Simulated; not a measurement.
Molecular dynamics of C$_{2}$H$_{4}$BN (part 1 of 2)

- system: C$_{2}$H$_{4}$BN
- method: RKS r2SCAN-rvv10/6-31G*

The geometry comes from this level: PBE0-D4/def2-TZVP.

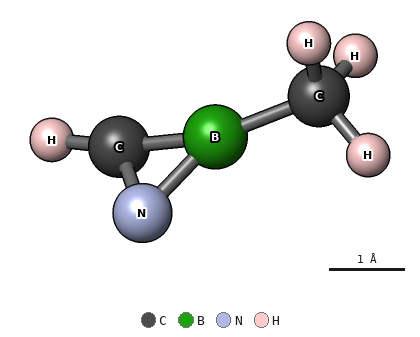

Figure 1. The starting structure (ball-and-stick view, seen at a tilt). Bond lengths as drawn: B–C 1.45 to 1.54 Å, B–N 1.44 Å, C–H 1.09 to 1.10 Å and C–N 1.30 Å.

Input:
```yaml
crystal:
  periodic: [false, false, false]
  atoms:
    - {symbol: C, position_ang: [0.218136, 1.193477, -0.196830]}
    - {symbol: B, position_ang: [-0.118436, -0.282366, 0.101141]}
    - {symbol: C, position_ang: [-0.019345, -1.722799, 0.184318]}
    - {symbol: N, position_ang: [-1.125632, -1.177425, 0.599235]}
    - {symbol: H, position_ang: [1.288673, 1.401150, -0.157421]}
    - {symbol: H, position_ang: [-0.308276, 1.877532, 0.472160]}
    - {symbol: H, position_ang: [-0.114024, 1.423458, -1.215608]}
    - {symbol: H, position_ang: [0.271003, -2.770126, 0.157104]}
basis:
  gaussian: {orbitals: "6-31G*"}
hamiltonian: {xc: {name: r2SCAN}, dispersion: rvv10}
md: {timestep: 1 fs, n_steps: 30, ensemble: nve, temperature: 700, initial_velocities: maxwell_boltzmann, seed: 649}
```

Launch command:
```bash
dft run in.yaml --threads 2 --pin off --events-out ev --progress --plain --max-ram 4352MiB
```

The program's output:
```
Functional definition: r2SCAN+rVV10
  name "r2SCAN+rVV10"
  cite "Furness, Kaplan, Ning, Perdew & Sun, J. Phys. Chem. Lett. 11, 8208 (2020) doi:10.1021/acs.jpclett.0c02405"
  cite "Furness, Kaplan, Ning, Perdew & Sun, J. Phys. Chem. Lett. 11, 9248 (2020) doi:10.1021/acs.jpclett.0c03077"
  cite "Vydrov & Van Voorhis, J. Chem. Phys. 133, 244103 (2010) doi:10.1063/1.3521275"
  cite "Sabatini, Gorni & de Gironcoli, Phys. Rev. B 87, 041108(R) (2013) doi:10.1103/PhysRevB.87.041108"
  cite "Ning et al., Phys. Rev. B 106, 075422 (2022) doi:10.1103/PhysRevB.106.075422"
  parent "r2scan"
  parameter k0 = 0.174
  parameter k1 = 0.065
  parameter a1 = 4.9479
  exchange = r2scan_x(k0 = k0, k1 = k1, a1 = a1)
  correlation = r2scan_c + rvv10(11.95, 0.0093)
823 factors; their error is unknown
mean field evaluation 1: about -4293.9605 eV, gradient 5.3e1 eV
mean field evaluation 2: about -4289.4244 eV, gradient 6.8e1 eV
mean field evaluation 4: about -4300.4435 eV, gradient 1.9e0 eV
mean field evaluation 8: about -4300.4559 eV, gradient 7.9e-2 eV
mean field evaluation 16: about -4300.3990 eV, gradient 1.3e-5 eV
mean field -4300.39900116 eV, -158.0367483774 hartree, gradient 1.3e-5 eV, S^2 0.000000; 0 other end points of the search recorded, 0 dependent functions left out
the calculation of the forces begins
reference -4300.39900702 eV, -158.0367485927 hartree; 14, 14 occupied and 54, 54 virtual orbitals, 823 factors
md step     0: t =     0.00 fs  T =   700.0 K  F+E_penalty+E_count = -4300.39900116 eV  E_kin = 0.542892 eV  conserved = -4299.85610916 eV  (26 SCF iters)
these checks for a lower state are left out or cut short: starts, cluster_reference, orbital_swaps, neighbouring_geometries, increment
823 factors; their error is unknown
mean field -4300.37231260 eV, -158.0357675910 hartree, gradient 2.6e-5 eV, S^2 0.000000; 0 other end points of the search recorded, 0 dependent functions left out
the calculation of the forces begins
reference -4300.37231847 eV, -158.0357678067 hartree; 14, 14 occupied and 54, 54 virtual orbitals, 823 factors
md step     1: t =     1.00 fs  T =   668.1 K  F+E_penalty+E_count = -4300.37231260 eV  E_kin = 0.518130 eV  conserved = -4299.85418303 eV  (29 SCF iters)
[... from here on the SCF iterations and repeated set-up lines of each step are left out, up to the last step ...]
md step     2: t =     2.00 fs  T =   596.9 K  F+E_penalty+E_count = -4300.31304150 eV  E_kin = 0.462914 eV  conserved = -4299.85012731 eV  (29 SCF iters)
md step     3: t =     3.00 fs  T =   551.6 K  F+E_penalty+E_count = -4300.27829181 eV  E_kin = 0.427837 eV  conserved = -4299.85045521 eV  (30 SCF iters)
md step     4: t =     4.00 fs  T =   531.3 K  F+E_penalty+E_count = -4300.26555275 eV  E_kin = 0.412070 eV  conserved = -4299.85348244 eV  (30 SCF iters)
md step     5: t =     5.00 fs  T =   487.5 K  F+E_penalty+E_count = -4300.23203741 eV  E_kin = 0.378114 eV  conserved = -4299.85392309 eV  (31 SCF iters)
md step     6: t =     6.00 fs  T =   407.4 K  F+E_penalty+E_count = -4300.16790248 eV  E_kin = 0.315984 eV  conserved = -4299.85191830 eV  (31 SCF iters)
md step     7: t =     7.00 fs  T =   324.8 K  F+E_penalty+E_count = -4300.10151771 eV  E_kin = 0.251940 eV  conserved = -4299.84957757 eV  (30 SCF iters)
md step     8: t =     8.00 fs  T =   283.3 K  F+E_penalty+E_count = -4300.06832676 eV  E_kin = 0.219698 eV  conserved = -4299.84862871 eV  (30 SCF iters)
md step     9: t =     9.00 fs  T =   298.9 K  F+E_penalty+E_count = -4300.08200783 eV  E_kin = 0.231792 eV  conserved = -4299.85021633 eV  (30 SCF iters)
md step    10: t =    10.00 fs  T =   341.5 K  F+E_penalty+E_count = -4300.11814384 eV  E_kin = 0.264848 eV  conserved = -4299.85329614 eV  (30 SCF iters)
md step    11: t =    11.00 fs  T =   358.5 K  F+E_penalty+E_count = -4300.13242064 eV  E_kin = 0.278059 eV  conserved = -4299.85436208 eV  (31 SCF iters)
md step    12: t =    12.00 fs  T =   337.0 K  F+E_penalty+E_count = -4300.11270890 eV  E_kin = 0.261367 eV  conserved = -4299.85134239 eV  (30 SCF iters)
md step    13: t =    13.00 fs  T =   328.5 K  F+E_penalty+E_count = -4300.10360873 eV  E_kin = 0.254762 eV  conserved = -4299.84884644 eV  (30 SCF iters)
md step    14: t =    14.00 fs  T =   371.5 K  F+E_penalty+E_count = -4300.13961247 eV  E_kin = 0.288130 eV  conserved = -4299.85148228 eV  (30 SCF iters)
md step    15: t =    15.00 fs  T =   425.8 K  F+E_penalty+E_count = -4300.18480550 eV  E_kin = 0.330227 eV  conserved = -4299.85457857 eV  (30 SCF iters)
md step    16: t =    16.00 fs  T =   436.3 K  F+E_penalty+E_count = -4300.19261444 eV  E_kin = 0.338396 eV  conserved = -4299.85421868 eV  (31 SCF iters)
md step    17: t =    17.00 fs  T =   403.5 K  F+E_penalty+E_count = -4300.16473625 eV  E_kin = 0.312914 eV  conserved = -4299.85182187 eV  (46 SCF iters)
md step    18: t =    18.00 fs  T =   369.5 K  F+E_penalty+E_count = -4300.13616996 eV  E_kin = 0.286563 eV  conserved = -4299.84960671 eV  (29 SCF iters)
md step    19: t =    19.00 fs  T =   375.2 K  F+E_penalty+E_count = -4300.14026521 eV  E_kin = 0.290996 eV  conserved = -4299.84926938 eV  (29 SCF iters)
md step    20: t =    20.00 fs  T =   425.0 K  F+E_penalty+E_count = -4300.18116139 eV  E_kin = 0.329627 eV  conserved = -4299.85153479 eV  (31 SCF iters)
md step    21: t =    21.00 fs  T =   477.1 K  F+E_penalty+E_count = -4300.22467417 eV  E_kin = 0.370033 eV  conserved = -4299.85464155 eV  (30 SCF iters)
md step    22: t =    22.00 fs  T =   480.7 K  F+E_penalty+E_count = -4300.22745752 eV  E_kin = 0.372783 eV  conserved = -4299.85467461 eV  (31 SCF iters)
md step    23: t =    23.00 fs  T =   441.4 K  F+E_penalty+E_count = -4300.19315370 eV  E_kin = 0.342343 eV  conserved = -4299.85081060 eV  (31 SCF iters)
md step    24: t =    24.00 fs  T =   421.6 K  F+E_penalty+E_count = -4300.17662191 eV  E_kin = 0.326950 eV  conserved = -4299.84967159 eV  (31 SCF iters)
md step    25: t =    25.00 fs  T =   438.5 K  F+E_penalty+E_count = -4300.19341632 eV  E_kin = 0.340055 eV  conserved = -4299.85336167 eV  (30 SCF iters)
md step    26: t =    26.00 fs  T =   435.0 K  F+E_penalty+E_count = -4300.19251979 eV  E_kin = 0.337331 eV  conserved = -4299.85518902 eV  (30 SCF iters)
md step    27: t =    27.00 fs  T =   375.1 K  F+E_penalty+E_count = -4300.14415328 eV  E_kin = 0.290874 eV  conserved = -4299.85327947 eV  (30 SCF iters)
md step    28: t =    28.00 fs  T =   288.2 K  F+E_penalty+E_count = -4300.07383465 eV  E_kin = 0.223544 eV  conserved = -4299.85029074 eV  (30 SCF iters)
md step    29: t =    29.00 fs  T =   229.7 K  F+E_penalty+E_count = -4300.02669136 eV  E_kin = 0.178131 eV  conserved = -4299.84856060 eV  (31 SCF iters)
these checks for a lower state are left out or cut short: starts, cluster_reference, orbital_swaps, neighbouring_geometries, increment
823 factors; their error is unknown
mean field -4300.02894124 eV, -158.0231489261 hartree, gradient 8.3e-6 eV, S^2 0.000000; 0 other end points of the search recorded, 0 dependent functions left out
the calculation of the forces begins
reference -4300.02894715 eV, -158.0231491434 hartree; 14, 14 occupied and 54, 54 virtual orbitals, 823 factors
823 factors; their error is unknown
mean field evaluation 256: about -4300.0289 eV, gradient 2.9e-3 eV
mean field -4300.02894124 eV, -158.0231489261 hartree, gradient 8.2e-6 eV, S^2 0.000000; 1 other end points of the search recorded, 0 dependent functions left out
the calculation of the forces begins
reference -4300.02894715 eV, -158.0231491434 hartree; 14, 14 occupied and 54, 54 virtual orbitals, 823 factors
md step    30: t =    30.00 fs  T =   231.4 K  F+E_penalty+E_count = -4300.02894124 eV  E_kin = 0.179436 eV  conserved = -4299.84950520 eV  (46 SCF iters)
```

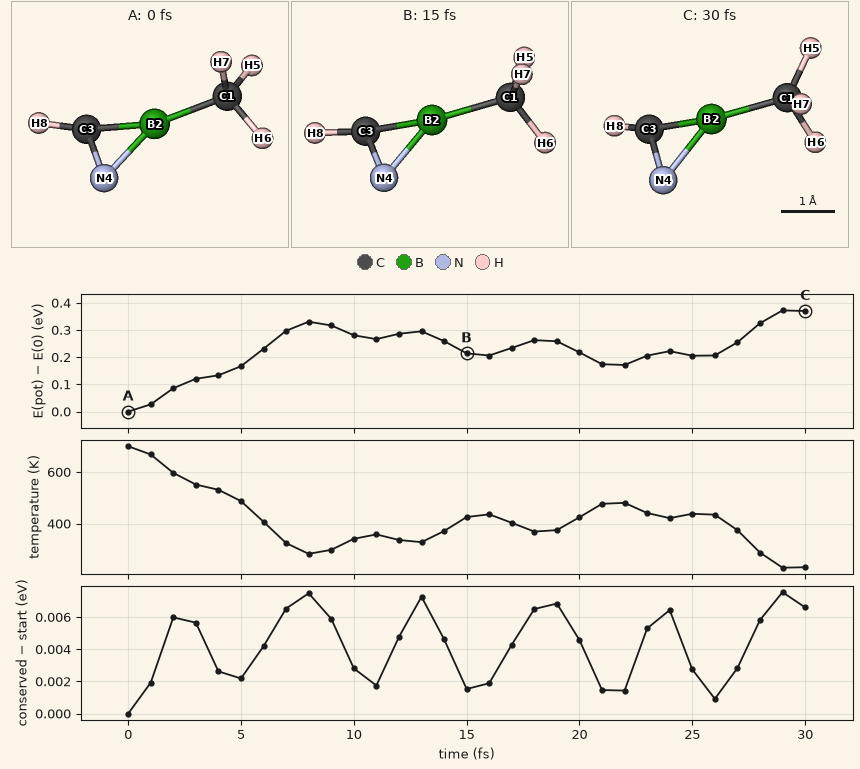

Figure 2. Frames of the molecular dynamics (ball-and-stick, seen at a tilt) above the curves, on which the letters mark them. The trajectory kept here has 31 frames over 30 fs. The temperature starts at 700 K, ranges from 230 to 700 K and averages 391 K over the second half. The potential energy ends 0.370 eV above its first value. The conserved quantity stays within 0.0075 eV. After an unweighted best fit of the last frame on the first, the root-mean-square displacement is 0.38 Å.

```
Total energy: -4300.02894715 eV, -158.0231491434 hartree
Atom 0 at     0.249155     1.164659    -0.183947 Å, force     0.571443     0.917485    -0.303581 eV/Å
Atom 1 at    -0.136158    -0.310987    -0.043848 Å, force    -0.647008     0.430505     0.325848 eV/Å
Atom 2 at     0.030978    -1.684192     0.270418 Å, force    -1.719512     0.542561     0.854683 eV/Å
Atom 3 at    -1.202779    -1.179723     0.558288 Å, force     2.855577    -0.390056    -1.091678 eV/Å
Atom 4 at     1.284968     1.482715    -0.558241 Å, force    -1.481096    -0.626008     0.318615 eV/Å
Atom 5 at     0.157489     1.503498     0.854891 Å, force     0.284255     0.096542     0.311456 eV/Å
Atom 6 at    -0.558065     1.744324    -0.647492 Å, force     0.221203     0.096915    -0.435743 eV/Å
Atom 7 at     0.545813    -2.576293     0.551505 Å, force    -0.084862    -1.067944     0.020401 eV/Å
Dipole moment:     0.369497     0.075082    -0.078442 e Å
```

Trajectory as extended XYZ (Å, eV, eV/Å), 31 frames, from step=0 to step=30:
```
8
Properties=species:S:1:pos:R:3:forces:R:3 step=0 time_fs=0.0 energy=-4300.39900 temperature=700.0
C     0.2181    1.1935   -0.1968   -0.0065  -0.0164   0.0004
B    -0.1184   -0.2824    0.1011    0.2673   0.2273  -0.1226
C    -0.0193   -1.7228    0.1843    0.6464  -0.1801  -0.2577
N    -1.1256   -1.1774    0.5992   -0.9472  -0.0083   0.3955
H     1.2887    1.4011   -0.1574    0.1458   0.0477   0.0004
H    -0.3083    1.8775    0.4722   -0.0682   0.1058   0.0821
H    -0.1140    1.4235   -1.2156   -0.0362   0.0438  -0.1186
H     0.2710   -2.7701    0.1571   -0.0014  -0.2197   0.0204
8
Properties=species:S:1:pos:R:3:forces:R:3 step=1 time_fs=1.0 energy=-4300.37231 temperature=668.1
C     0.2195    1.1995   -0.1957   -1.2908  -0.1901   0.0860
B    -0.1264   -0.2885    0.0923    0.4648   0.6331  -0.1667
C    -0.0105   -1.7298    0.1914    0.2238  -0.4069  -0.2128
N    -1.1260   -1.1722    0.5971   -0.6871  -0.4133   0.3265
H     1.2647    1.3745   -0.1657    1.2849   0.2919   0.0273
H    -0.2902    1.8953    0.4913    0.0861  -0.1882  -0.0579
H    -0.1251    1.4662   -1.2034   -0.0078  -0.0488  -0.0774
H     0.2572   -2.7993    0.1609   -0.0740   0.3222   0.0751
8
Properties=species:S:1:pos:R:3:forces:R:3 step=2 time_fs=2.0 energy=-4300.31304 temperature=596.9
C     0.2198    1.2054   -0.1945   -2.1309  -0.2509   0.1139
B    -0.1339   -0.2941    0.0833    0.6391   0.9544  -0.1914
C    -0.0016   -1.7371    0.1982   -0.2454  -0.4718  -0.1725
N    -1.1268   -1.1673    0.5953   -0.4091  -0.8060   0.2593
H     1.2530    1.3507   -0.1738    1.9925   0.4256   0.0221
H    -0.2712    1.9113    0.5098    0.2040  -0.4333  -0.1651
H    -0.1363    1.5084   -1.1920    0.0478  -0.1568   0.0097
H     0.2426   -2.8253    0.1654   -0.0979   0.7388   0.1240
8
Properties=species:S:1:pos:R:3:forces:R:3 step=3 time_fs=3.0 energy=-4300.27829 temperature=551.6
C     0.2184    1.2111   -0.1932   -1.9825  -0.2209   0.0816
B    -0.1409   -0.2989    0.0741    0.7852   1.1583  -0.1890
C     0.0072   -1.7448    0.2050   -0.7333  -0.2910  -0.1462
N    -1.1279   -1.1629    0.5936   -0.1381  -1.1559   0.2000
H     1.2603    1.3310   -0.1817    1.7682   0.4152  -0.0111
H    -0.2503    1.9231    0.5268    0.2532  -0.5800  -0.1941
H    -0.1470    1.5491   -1.1804    0.1139  -0.2656   0.0962
H     0.2271   -2.8443    0.1712   -0.0667   0.9398   0.1627
8
Properties=species:S:1:pos:R:3:forces:R:3 step=4 time_fs=4.0 energy=-4300.26555 temperature=531.3
C     0.2154    1.2166   -0.1919   -0.9907  -0.2076  -0.0132
B    -0.1472   -0.3026    0.0648    0.9006   1.2376  -0.1553
C     0.0154   -1.7527    0.2116   -1.2042   0.1491  -0.1400
N    -1.1291   -1.1593    0.5920    0.1087  -1.4381   0.1498
H     1.2846    1.3152   -0.1896    0.7770   0.3341  -0.0460
H    -0.2270    1.9294    0.5419    0.2280  -0.6119  -0.1295
H    -0.1566    1.5873   -1.1680    0.1710  -0.3580   0.1451
H     0.2110   -2.8543    0.1784    0.0097   0.8949   0.1891
8
Properties=species:S:1:pos:R:3:forces:R:3 step=5 time_fs=5.0 energy=-4300.23204 temperature=487.5
C     0.2116    1.2220   -0.1906    0.2264  -0.3025  -0.1572
B    -0.1527   -0.3052    0.0553    0.9827   1.2067  -0.0905
C     0.0226   -1.7605    0.2181   -1.6265   0.8127  -0.1550
N    -1.1302   -1.1567    0.5905    0.3216  -1.6366   0.1060
H     1.3163    1.3026   -0.1980   -0.3644   0.2655  -0.0642
H    -0.2015    1.9298    0.5558    0.1426  -0.5412   0.0178
H    -0.1646    1.6221   -1.1541    0.2023  -0.4194   0.1395
H     0.1950   -2.8558    0.1875    0.1154   0.6148   0.2037
8
Properties=species:S:1:pos:R:3:forces:R:3 step=6 time_fs=6.0 energy=-4300.16790 temperature=407.4
C     0.2080    1.2271   -0.1893    1.2140  -0.5055  -0.3104
B    -0.1572   -0.3067    0.0457    1.0271   1.0928   0.0009
C     0.0286   -1.7677    0.2245   -1.9732   1.6077  -0.1894
N    -1.1311   -1.1552    0.5892    0.4961  -1.7449   0.0654
H     1.3446    1.2926   -0.2071   -1.2159   0.2334  -0.0667
H    -0.1746    1.9250    0.5699    0.0241  -0.4049   0.2103
H    -0.1707    1.6528   -1.1389    0.1970  -0.4404   0.0806
H     0.1800   -2.8513    0.1986    0.2309   0.1617   0.2093
8
Properties=species:S:1:pos:R:3:forces:R:3 step=7 time_fs=7.0 energy=-4300.10152 temperature=324.8
C     0.2053    1.2318   -0.1884    1.8188  -0.7496  -0.4141
B    -0.1609   -0.3073    0.0362    1.0298   0.9284   0.1114
C     0.0329   -1.7735    0.2307   -2.2181   2.3632  -0.2406
N    -1.1316   -1.1549    0.5878    0.6283  -1.7639   0.0264
H     1.3612    1.2848   -0.2167   -1.6500   0.2263  -0.0629
H    -0.1475    1.9164    0.5859   -0.0943  -0.2620   0.3842
H    -0.1749    1.6793   -1.1230    0.1517  -0.4192  -0.0150
H     0.1673   -2.8453    0.2116    0.3338  -0.3232   0.2106
8
Properties=species:S:1:pos:R:3:forces:R:3 step=8 time_fs=8.0 energy=-4300.06833 temperature=283.3
C     0.2041    1.2358   -0.1878    2.0153  -0.9503  -0.4111
B    -0.1637   -0.3070    0.0267    0.9913   0.7438   0.2312
C     0.0355   -1.7775    0.2368   -2.3380   2.8503  -0.3044
N    -1.1317   -1.1559    0.5865    0.7117  -1.6989  -0.0099
H     1.3620    1.2792   -0.2270   -1.6727   0.2292  -0.0618
H    -0.1213    1.9052    0.6057   -0.1832  -0.1753   0.4641
H    -0.1776    1.7019   -1.1072    0.0718  -0.3635  -0.1189
H     0.1578   -2.8424    0.2266    0.4036  -0.6353   0.2108
```

Run time: the run behind this (8 atoms in its input) needed 72 s of wall time on 2 threads of Arm Neoverse V2. The host was shared with other jobs. The program was a development build.
